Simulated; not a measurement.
# Ta₁₂O: geometry relaxation (part 1 of 2)

Ta₁₂O (slab, 13 atoms in the cell), computed with DFT PBE, scalar-relativistic, plane waves, PAW, PAW set soft_1, no spin polarisation.

The structure derives from an entry of the Crystallography Open Database. The input holds or restrains some coordinates. Forces given for the steps count only the free coordinates. Figures and captions count atoms from 1; the log counts them from 0 in places.

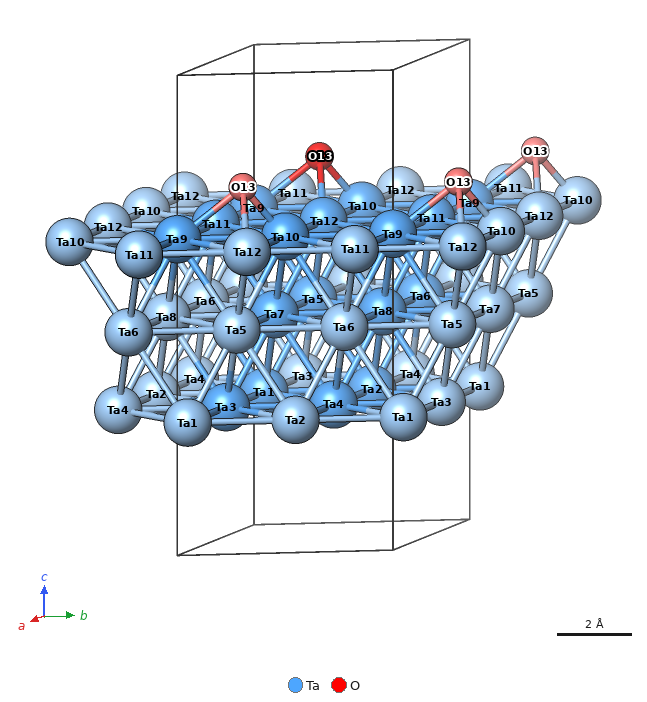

*The starting structure (ball-and-stick view of the cell of the calculation, with the vacuum cut short, seen slightly off an axis; neighbours outside the cell are drawn fainter; atoms are numbered from 1 in the order of the input). An atom can appear more than once, as a periodic image.*

Near neighbours in the periodic cell (some may lie outside the picture): Ta has 9 Ta at 2.96 to 2.99 Å; Ta has 12 Ta at 2.96 to 2.99 Å; Ta has 1 O at 1.97 to 2.61 Å and 9 Ta at 2.96 to 2.99 Å; O has 3 Ta at 1.97 to 2.61 Å.

**Key numbers**

- outcome: converged under the restraints of the input
- electrons treated: 162
- free energy: −119756.3615 eV
- work function, top face: 4.66 eV
- work function, bottom face: 4.65 eV
- Fermi energy: 3.802 eV
- gap on the k-point mesh: none (metallic)
- final volume: 627.31 Å³
- work function (upper face): 4.66 eV
- largest force (length of the vector) at the end, held atoms and coordinates included: 2.473 eV/Å
- hardware: 4 threads of AMD EPYC (Zen 3), 32 GiB of memory available, shared host
- wall time: 78 s (CPU time 5.1 min)
- peak memory: 2 GiB

**Remarks**

Spin–orbit coupling is left out, which matters for Ta.

**Input**
```yaml
crystal:
  lattice:
    - [5.9723607039, 0.0, 0.0]
    - [-2.986180352, 5.1722160902, 0.0]
    - [0.0, 0.0, 20.3075820824]
  atoms:
    - { symbol: Ta, position: [0.3333333333, 0.1666666667, 0.1969707661] }
    - { symbol: Ta, position: [0.3333333333, 0.6666666667, 0.1969707661] }
    - { symbol: Ta, position: [0.8333333333, 0.1666666667, 0.1969707661] }
    - { symbol: Ta, position: [0.8333333333, 0.6666666667, 0.1969707661] }
    - { symbol: Ta, position: [0.1666666667, 0.3333333333, 0.3153261439] }
    - { symbol: Ta, position: [0.1666666667, 0.8333333333, 0.3153261439] }
    - { symbol: Ta, position: [0.6666666667, 0.3333333333, 0.3153261439] }
    - { symbol: Ta, position: [0.6666666667, 0.8333333333, 0.3153261439] }
    - { symbol: Ta, position: [0.0, 0.0, 0.4337090475] }
    - { symbol: Ta, position: [0.0, 0.5, 0.4337090475] }
    - { symbol: Ta, position: [0.5, 0.0, 0.4337090475] }
    - { symbol: Ta, position: [0.5, 0.5, 0.4337090475] }
    - { symbol: O, position: [0.0833333333, 0.3333333333, 0.5056033771] }
basis:
  ecutwfc: 420
kpoints:
  mp_grid: { grid: [6, 6, 1] }
hamiltonian:
  xc: pbe
  pseudopotentials: { kind: paw, paw: { folder: soft_1 } }
scf:
  occupations: { method: gaussian, width: 0.1 }
output:
  forces: true
  eigenvalues: true
relax:
  adjacent_minimum: "off"
  f_tol: 0.025
  max_steps: 16
  constraints:
    - { sites: [0, 1, 2, 3, 4, 5, 6, 7, 8, 9, 10, 11] }
    - { sites: [12], fix: xy }
efield:
  axis: 3
  dipole_correction: true
  ramp_width: 0.04
```

Launch command:
```bash
dft run input.yaml --threads 4 --pin off --max-ram 12288MiB --backend cpu --events-out ev --progress --plain --runs-dir out
```

**Log**
```
Engine: dft, x86_64-unknown-linux-gnu
Pseudopotentials: kind: paw
Pseudopotential: Ta, paw, valence charge 13, recommended cutoff 420 eV (normal), [file]
Pseudopotential: O, paw, valence charge 6, recommended cutoff 420 eV (normal), [file]
Functional definition: PBE
  parameter kappa = 0.804
  parameter beta = 0.06672455060314922
  exchange = pbe_x(kappa = kappa, mu = beta*pi^2/3)
  correlation = pbe_c(beta = beta)
Crystal: 13 atoms, lattice volume = 627.308 Å³
Basis set: ecut = 420 eV, 12187 PW (Γ), exchange–correlation on 80×80×288 points (8 copies of the dense FFT grid, shifted against one another)
Bands: 98, of which v1, the nominal top of the filled ones, is band 81 counted from 1 (80 counted from 0)
Symmetry: 1 space group operations
Space group: P1 (ITA 1), of the structure as read, at distance tolerance 8.6e-5 Å
k-points: 20 of 36 (time reversal used)
Non-local potential: Ta, projectors of the file, l = 0: 3, l = 1: 2, l = 2: 2, l = 3: 1
Non-local potential: O, projectors of the file, l = 0: 2, l = 1: 2, l = 2: 1
PAW form: soft (Blöchl's): semilocal exchange-correlation on the pseudo side does not see the compensation charge
PAW one-centre angular grid: Ta, 590 points (default); XC on 64 Gauss nodes
PAW one-centre angular grid: O, 110 points (default); XC on 64 Gauss nodes
Initial density: superposition of atomic densities (neutral atoms: chi_scale 0, normalization atom)
Initial wavefunctions: pseudopotential atomic-orbital guess
Functional: x = pbe(κ = 0.804, μ = 0.2195149727645171), c = pbe(β = 0.06672455060314922)
SCF iter   1: F=—  HF=-119763.669927 eV  |F-HF|=—  |Δ(HF+E_count)|=         —  Δρ=4.63e-2  dr2=7.13e1  ethr=3.10e-3  p=0.000 e·Å  D=9.94e-7 V/Å  ΔV_dip=-0.00 eV  dr2_dipole=2.44e0  V_vac-E_F(+/−)=6.94/6.94 eV  ⟨swp⟩=9.1  Hψ=9404  notcnv=0
efield: sawtooth ramp at fractional position 0.8313 (placed from the atoms, in the widest stretch of the axis that holds none; the zero of the levels goes with the place), width 0.0400; the density the first Hamiltonian is built on has a dipole p = 0.000 e·Å; the dipole correction subtracts the counter field D = 9.94e-7 V/Å, which shifts the + side's vacuum level by -0.00 eV against the − side's; the planar-averaged density in the ramp window peaks in size at 5.1e-6 e/Å³
preconditioner: auto → LDOS  [metal: Δε(μ)=0.003 eV  Ē_g=3.975 eV  σ=0.100 eV  W_gap=0.02  n_scr=98 (ndim 8)  ℏωp=11.9 eV  f_vac=0.533  D(μ)=13.90/eV (n_scr^D=78)  β→1.0]
SCF iter   2: F=—  HF=-119759.782402 eV  |F-HF|=—  |Δ(HF+E_count)|=    3.89e0  Δρ=4.55e-2  dr2=3.94e1  ethr=3.10e-3  p=-0.107 e·Å  D=-3.07e-2 V/Å  ΔV_dip=0.62 eV  dr2_dipole=1.56e0  V_vac-E_F(+/−)=3.88/3.25 eV  ⟨swp⟩=4.2  Hψ=4979  notcnv=0  defer=95
SCF iter   3: F=—  HF=-119756.148723 eV  |F-HF|=—  |Δ(HF+E_count)|=    3.63e0  Δρ=7.86e-3  dr2=7.40e-1  ethr=3.10e-3  p=-0.048 e·Å  D=-1.38e-2 V/Å  ΔV_dip=0.28 eV  dr2_dipole=5.07e-2  V_vac-E_F(+/−)=5.32/5.04 eV  ⟨swp⟩=3.8  Hψ=4629  notcnv=0  defer=103
SCF iter   4: F=—  HF=-119756.111767 eV  |F-HF|=—  |Δ(HF+E_count)|=   3.70e-2  Δρ=2.45e-3  dr2=8.04e-2  ethr=4.57e-4  p=-0.049 e·Å  D=-1.41e-2 V/Å  ΔV_dip=0.29 eV  dr2_dipole=2.07e-2  V_vac-E_F(+/−)=5.05/4.77 eV  ⟨swp⟩=2.4  Hψ=2999  notcnv=0  defer=96
SCF iter   5: F=—  HF=-119756.116700 eV  |F-HF|=—  |Δ(HF+E_count)|=   4.93e-3  Δρ=8.19e-4  dr2=4.69e-3  ethr=4.96e-5  p=-0.045 e·Å  D=-1.31e-2 V/Å  ΔV_dip=0.27 eV  dr2_dipole=1.63e-4  V_vac-E_F(+/−)=4.97/4.71 eV  ⟨swp⟩=2.4  Hψ=2764  notcnv=0  defer=96
SCF iter   6: F=—  HF=-119756.117606 eV  |F-HF|=—  |Δ(HF+E_count)|=   9.06e-4  Δρ=2.71e-4  dr2=1.07e-3  ethr=2.90e-6  p=-0.048 e·Å  D=-1.39e-2 V/Å  ΔV_dip=0.28 eV  dr2_dipole=1.80e-4  V_vac-E_F(+/−)=4.97/4.69 eV  ⟨swp⟩=2.7  Hψ=3864  notcnv=0  defer=96
SCF iter   7: F=—  HF=-119756.117760 eV  |F-HF|=—  |Δ(HF+E_count)|=   1.54e-4  Δρ=1.37e-4  dr2=1.84e-4  ethr=6.61e-7  p=-0.050 e·Å  D=-1.44e-2 V/Å  ΔV_dip=0.29 eV  dr2_dipole=1.69e-6  V_vac-E_F(+/−)=4.96/4.67 eV  ⟨swp⟩=2.6  Hψ=3132  notcnv=0  defer=96
SCF iter   8: F=—  HF=-119756.117773 eV  |F-HF|=—  |Δ(HF+E_count)|=   1.35e-5  Δρ=4.66e-5  dr2=4.73e-5  ethr=1.14e-7  p=-0.051 e·Å  D=-1.47e-2 V/Å  ΔV_dip=0.30 eV  dr2_dipole=7.57e-6  V_vac-E_F(+/−)=4.96/4.66 eV  ⟨swp⟩=2.0  Hψ=2704  notcnv=0  defer=96
SCF iter   9: F=-119756.117776 eV  HF=-119756.117778 eV  |F-HF|=2.11e-6  |Δ(HF+E_count)|=   4.47e-6  Δρ=1.51e-5  dr2=4.07e-6  ethr=9.65e-9  p=-0.051 e·Å  D=-1.49e-2 V/Å  ΔV_dip=0.30 eV  dr2_dipole=1.02e-7  V_vac-E_F(+/−)=4.96/4.66 eV  ⟨swp⟩=18.0  Hψ=9527  notcnv=0
SCF 1 converged in 9 iterations: F = -119756.117776 eV  dr2 = 4.07e-6
  greatest PAW one-centre occupation: 0.999 electrons in one spin orbital (limit 2), on the Ta atom at site 9 (counted from 0), in its partial waves of l = 0
relax step   1: F+E_penalty+E_count = -119756.11777573 eV  Δ(F+E_penalty+E_count) = +0.000e0 eV  max|allowed force component| = 2.699e0 eV/Å  Δτ_max = 0.0000 Å  (9 SCF iters, dr2 threshold 1.56e-5 eV, accepted)
Initial density: handed on by an earlier stage of this run
Initial wavefunctions: those handed on with the density
iter 1 solved again at ethr=7.55e-5 eV; its pass at ethr=3.10e-3 eV (dr2=1.22e-1 eV) is discarded
SCF iter   1: F=—  HF=-119756.402466 eV  |F-HF|=—  |Δ(HF+E_count)|=         —  Δρ=4.83e-3  dr2=1.26e-1  ethr=7.55e-5  p=-0.051 e·Å  D=-1.49e-2 V/Å  ΔV_dip=0.30 eV  dr2_dipole=5.98e-3  V_vac-E_F(+/−)=4.96/4.66 eV  ⟨swp⟩=2.0  Hψ=6239  notcnv=0  defer=102
efield: sawtooth ramp at fractional position 0.8313 (handed on by an earlier solve), width 0.0400; the density the first Hamiltonian is built on has a dipole p = -0.051 e·Å; the dipole correction subtracts the counter field D = -1.49e-2 V/Å, which shifts the + side's vacuum level by +0.30 eV against the − side's; the planar-averaged density in the ramp window peaks in size at 6.4e-6 e/Å³
preconditioner: auto → LDOS  [metal: Δε(μ)=0.011 eV  Ē_g=3.582 eV  σ=0.100 eV  W_gap=0.06  n_scr=98 (ndim 8)  ℏωp=11.9 eV  f_vac=0.545  D(μ)=18.48/eV (n_scr^D=134)  β→1.0]
SCF iter   2: F=—  HF=-119756.371605 eV  |F-HF|=—  |Δ(HF+E_count)|=   3.09e-2  Δρ=2.54e-3  dr2=4.99e-2  ethr=7.55e-5  p=0.009 e·Å  D=2.73e-3 V/Å  ΔV_dip=-0.06 eV  dr2_dipole=4.68e-3  V_vac-E_F(+/−)=4.60/4.65 eV  ⟨swp⟩=3.0  Hψ=3701  notcnv=0  defer=102
SCF iter   3: F=—  HF=-119756.361457 eV  |F-HF|=—  |Δ(HF+E_count)|=   1.01e-2  Δρ=4.52e-4  dr2=1.31e-3  ethr=3.08e-5  p=-0.006 e·Å  D=-1.73e-3 V/Å  ΔV_dip=0.04 eV  dr2_dipole=3.76e-7  V_vac-E_F(+/−)=4.69/4.65 eV  ⟨swp⟩=3.0  Hψ=2890  notcnv=0  defer=102
SCF iter   4: F=—  HF=-119756.361313 eV  |F-HF|=—  |Δ(HF+E_count)|=   1.43e-4  Δρ=1.30e-4  dr2=2.49e-4  ethr=8.11e-7  p=-0.003 e·Å  D=-9.72e-4 V/Å  ΔV_dip=0.02 eV  dr2_dipole=4.79e-5  V_vac-E_F(+/−)=4.67/4.65 eV  ⟨swp⟩=3.0  Hψ=3927  notcnv=0  defer=102
SCF iter   5: F=-119756.361302 eV  HF=-119756.361317 eV  |F-HF|=1.53e-5  |Δ(HF+E_count)|=   3.56e-6  Δρ=5.02e-5  dr2=2.47e-5  ethr=6.17e-8  p=-0.003 e·Å  D=-8.98e-4 V/Å  ΔV_dip=0.02 eV  dr2_dipole=2.48e-6  V_vac-E_F(+/−)=4.67/4.65 eV  ⟨swp⟩=14.6  Hψ=9403  notcnv=0
SCF 2 converged in 5 iterations: F = -119756.361302 eV  dr2 = 2.47e-5
relax step   2: F+E_penalty+E_count = -119756.36130173 eV  Δ(F+E_penalty+E_count) = -2.435e-1 eV  max|allowed force component| = 7.534e-2 eV/Å  Δτ_max = 0.1644 Å  (5 SCF iters, dr2 threshold 1.00e-4 eV, accepted)
SCF iter   1: F=—  HF=-119756.360937 eV  |F-HF|=—  |Δ(HF+E_count)|=         —  Δρ=1.21e-4  dr2=9.38e-5  ethr=4.73e-7  p=-0.003 e·Å  D=-8.98e-4 V/Å  ΔV_dip=0.02 eV  dr2_dipole=2.33e-7  V_vac-E_F(+/−)=4.67/4.65 eV  ⟨swp⟩=3.0  Hψ=3907  notcnv=0
efield: sawtooth ramp at fractional position 0.8313 (handed on by an earlier solve), width 0.0400; the density the first Hamiltonian is built on has a dipole p = -0.003 e·Å; the dipole correction subtracts the counter field D = -8.98e-4 V/Å, which shifts the + side's vacuum level by +0.02 eV against the − side's; the planar-averaged density in the ramp window peaks in size at 6.6e-6 e/Å³
preconditioner: auto → LDOS  [metal: Δε(μ)=0.008 eV  Ē_g=3.582 eV  σ=0.100 eV  W_gap=0.05  n_scr=98 (ndim 8)  ℏωp=11.9 eV  f_vac=0.545  D(μ)=18.60/eV (n_scr^D=134)  β→1.0]
SCF iter   2: F=—  HF=-119756.361474 eV  |F-HF|=—  |Δ(HF+E_count)|=   5.37e-4  Δρ=4.42e-5  dr2=2.18e-5  ethr=5.79e-8  p=-0.002 e·Å  D=-5.20e-4 V/Å  ΔV_dip=0.01 eV  dr2_dipole=2.81e-6  V_vac-E_F(+/−)=4.66/4.65 eV  ⟨swp⟩=3.0  Hψ=3244  notcnv=0
SCF iter   3: F=—  HF=-119756.361472 eV  |F-HF|=—  |Δ(HF+E_count)|=   1.61e-6  Δρ=1.21e-5  dr2=1.53e-6  ethr=1.34e-8  p=-0.002 e·Å  D=-5.93e-4 V/Å  ΔV_dip=0.01 eV  dr2_dipole=2.65e-8  V_vac-E_F(+/−)=4.66/4.65 eV  ⟨swp⟩=2.5  Hψ=2547  notcnv=0
SCF iter   4: F=—  HF=-119756.361473 eV  |F-HF|=—  |Δ(HF+E_count)|=   5.69e-7  Δρ=4.96e-6  dr2=4.31e-7  ethr=9.42e-10  p=-0.002 e·Å  D=-5.69e-4 V/Å  ΔV_dip=0.01 eV  dr2_dipole=5.15e-8  V_vac-E_F(+/−)=4.66/4.65 eV  ⟨swp⟩=3.0  Hψ=3895  notcnv=0
SCF iter   5: F=-119756.361473 eV  HF=-119756.361473 eV  |F-HF|=7.42e-9  |Δ(HF+E_count)|=   8.70e-8  Δρ=1.79e-6  dr2=3.45e-8  ethr=6.17e-11  p=-0.002 e·Å  D=-5.69e-4 V/Å  ΔV_dip=0.01 eV  dr2_dipole=6.72e-10  V_vac-E_F(+/−)=4.66/4.65 eV  ⟨swp⟩=8.2  Hψ=8884  notcnv=0
SCF 3 converged in 5 iterations: F = -119756.361473 eV  dr2 = 3.45e-8
relax step   3: F+E_penalty+E_count = -119756.36147285 eV  Δ(F+E_penalty+E_count) = -1.711e-4 eV  max|allowed force component| = 2.165e-3 eV/Å  Δτ_max = 0.0041 Å  (5 SCF iters, accepted)
```

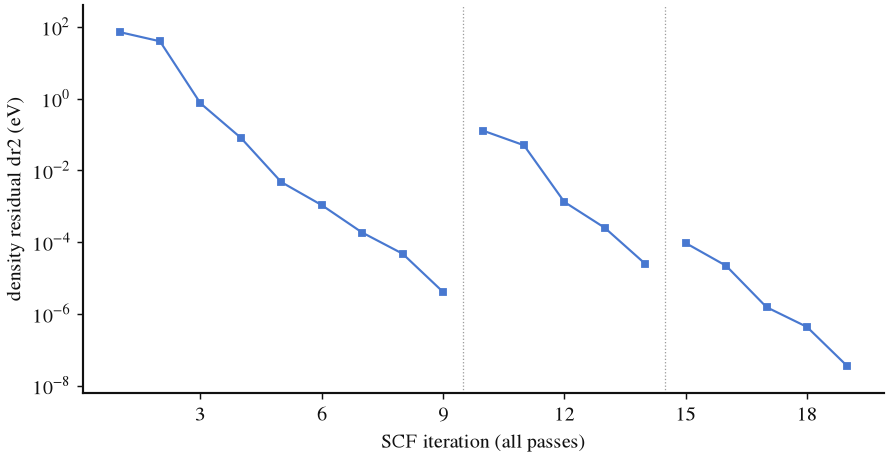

*Convergence of the self-consistent field: density residual dr2 against the SCF iteration. The dotted lines part the SCF passes of the relaxation: geometry steps, rejected trials and re-solves on a re-selected basis.*

The passes take 9, 5 and 5 iterations.

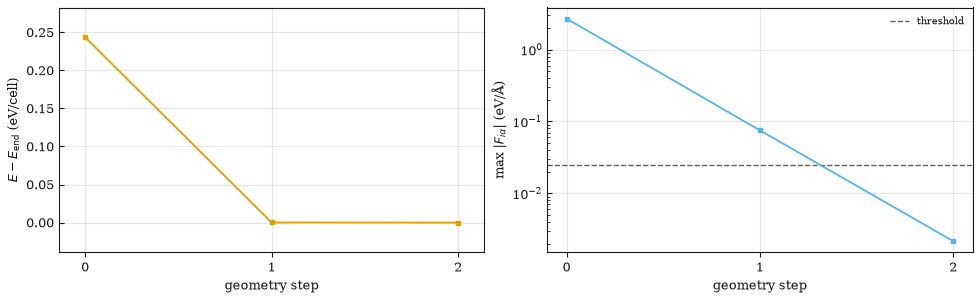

*Progress of the restrained relaxation, step by step (the first geometry is step 0 here and step 1 in the log).*

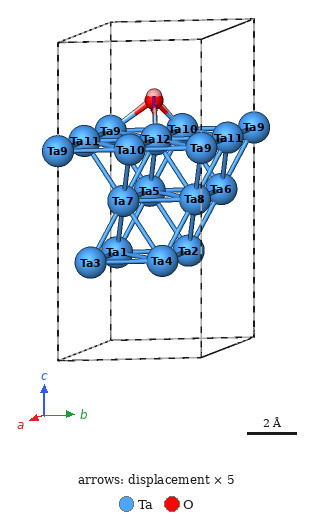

*Start (faint) and end (solid) with the displacements as pink arrows, magnified 5 times (ball-and-stick view of the cell of the calculation, with the vacuum cut short, seen slightly off an axis).*

The energy falls by 0.244 eV per cell of the calculation in 2 geometry steps. The largest force component goes from 2.7 to 0.0022 eV/Å. O13 moves most: 0.17 Å. Ta stays in place. The cell stays as it was. Distances before and after: Ta10–O13 1.966 → 1.844 Å, Ta9–O13 2.313 → 2.211 Å, Ta12–O13 2.615 → 2.525 Å. Among the angles that change: Ta9–O13–Ta10 88.1° → 94.4°, Ta10–O13–Ta12 80.0° → 84.7°, Ta9–O13–Ta12 74.3° → 77.9°. (Atoms are counted from 1 in the order of the input.)
